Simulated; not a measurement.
# The crystal structure of TaSe₂

TaSe₂ (space group R3̄m, No. 166), with a = 3.424 Å and c = 19.428 Å. This is the relaxed structure, by PBEsol.

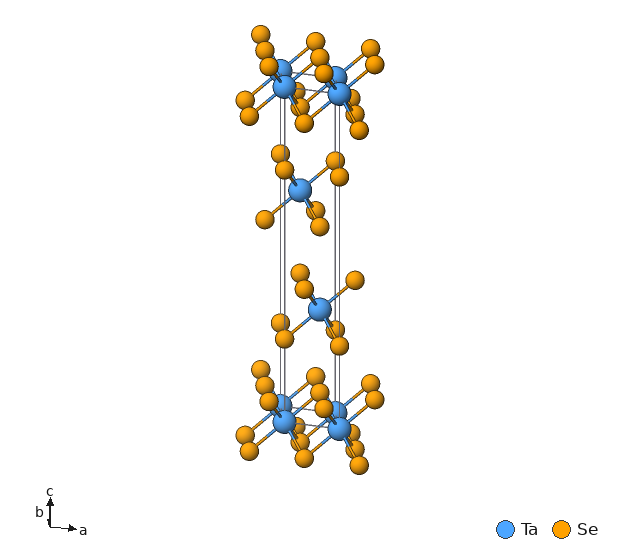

The frame is the conventional cell. Atoms beyond the cell are drawn where they complete the neighbours of those inside.

Around each Ta lie six Se, at the corners of a distorted octahedron, 2.58 Å away. The TaSe₆ octahedra share edges with one another. Each Se is bound to three Ta. The bonds drawn link the atoms into layers; none run from one layer to the next.

With 3 formula units in a cell of 197.2 Å³ the density is 8.56 g/cm³. This is not the usual form of TaSe₂, which has the space group P6₃/mmc.

Cost of the run (cell relaxation, PBEsol, TaSe2, 3 atoms, k-mesh 18×18×18, cutoff 420 eV): 11 s of wall time on 1 × NVIDIA GB200 (shared by up to 2 runs) with 16 threads of Arm Neoverse V2, shared host.
